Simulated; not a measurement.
**SiH₄ (singlet): inputs that go wrong at distance H1–H2 along a hydrogen transfer = 0.745 Å**

2 inputs are run for SiH₄ (singlet) as typed; the log has to tell whether the result can be used and what must change.

Program: an electronic-structure code, Gaussian basis. Level of theory: the settings change from run to run. These are calculated values, not measurements.

**1. The system**

The geometry derives from fragments relaxed apart (PBE0/def2-TZVP) and kept rigid, so it is no stationary point. A hydrogen atom is moved between rigid fragments.

5 atoms, charge 0, spin multiplicity 1.

Atoms are counted from 1 here; the program's logs count them from 0.

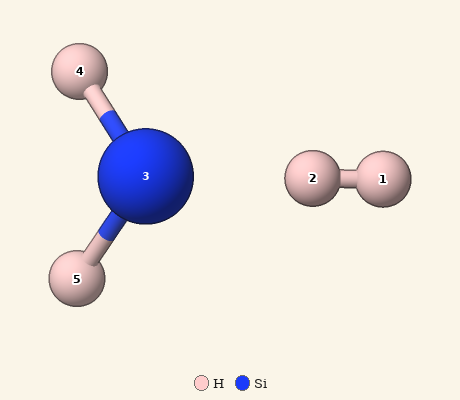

The geometry (hydrogen pink, silicon blue); atoms are numbered from 1 in the order of the file.

**2. Try 1**

File in.yaml:

```yaml
crystal:
  periodic: [false, false, false]
  atoms:
    - {symbol: H, position_ang: [-2.419885, 0.054876, 0.000000]}
    - {symbol: H, position_ang: [-1.674885, 0.054876, 0.000000]}
    - {symbol: Si, position_ang: [0.096115, 0.054876, 0.000000]}
    - {symbol: H, position_ang: [0.708296, -0.819409, 1.090012]}
    - {symbol: H, position_ang: [0.708296, -0.819409, -1.090012]}
basis:
  gaussian: {orbitals: "6-31G*"}
correlation: {active_space: {window: {electrons: 2, orbitals: 2}, places: [1, 2]}}
scf: {lower_state_search: off}
```

The run is started by

```
> dft run in.yaml --threads 1 --pin off --events-out ev --progress --plain --max-ram 2393MiB
```

What it wrote:

```text
Error: invalid value for `correlation.active_space`: name one of window, places and ras
```

It took 0.03 s on 1 thread of Arm Neoverse N1, shared host.

**Diagnosis.** The run was refused. The active space is defined twice. Cure: keep one definition.

**3. Try 2**

File in.yaml:

```yaml
crystal:
  periodic: [false, false, false]
  atoms:
    - {symbol: H, position_ang: [-1.280603, 0.029040, 0.000000]}
    - {symbol: H, position_ang: [-0.886349, 0.029040, 0.000000]}
    - {symbol: Si, position_ang: [0.050864, 0.029040, 0.000000]}
    - {symbol: H, position_ang: [0.374830, -0.433631, 0.576834]}
    - {symbol: H, position_ang: [0.374830, -0.433631, -0.576834]}
basis:
  gaussian: {orbitals: x2c-TZVPPall}
correlation: {active_space: {ras: {orbitals: [4, 0, 89], electrons: 8, max_holes: 2, max_particles: 2}, fixed_orbitals: true}}
```

Same command.

What it wrote:

```text
Functional definition: HF
  name "HF"
  cite "Fock, Z. Phys. 61, 126 (1930) doi:10.1007/BF01340294"
  parent pbe
  exchange = exact_x
  correlation = 0
528 factors; integrals over basis functions are off by at most 1.0e-3 eV
mean field evaluation 1: about -7894.2698 eV, gradient 2.4e1 eV
mean field evaluation 2: about -7894.2737 eV, gradient 2.4e1 eV
mean field evaluation 4: about -7895.8450 eV, gradient 2.2e0 eV
mean field evaluation 8: about -7895.8701 eV, gradient 2.3e-4 eV
mean field -7895.87012195 eV, -290.1678749685 hartree, gradient 3.0e-6 eV, S^2 0.000000; 0 other end points of the search recorded, 0 dependent functions left out
reference -7895.87012195 eV, -290.1678749685 hartree; 9, 9 occupied and 89, 89 virtual orbitals, 528 factors
state -7900.91270093 eV, -290.3531863281 hartree
Total energy: -7900.91270093 eV, -290.3531863281 hartree
Relativity: scalar
```

Run time: 13 s. Hardware: 1 thread of Arm Neoverse N1, shared host; peak memory 0.47 GiB.

**Diagnosis.** The run converged, which proves nothing about the input. The coordinates are scaled by the bohr-ångström factor. The shortest distance is 0.39 Å, against 0.74 Å in the geometry of step 1. Its energy belongs to another geometry. To mend it, restore the coordinates in ångström.

**4. Summary**

```
try               level      ended                                                   cause    time
  1  CASSCF(2,2)/6-31G*    refused                       the active space is defined twice  0.03 s
  2   CISD/x2c-TZVPPall  converged  the coordinates are scaled by the bohr-ångström factor    13 s
```

1 refused, 1 converged. The input that converges on a wrong geometry or spin is the dangerous one: no error points at it, so geometry and ⟨S²⟩ have to be checked.
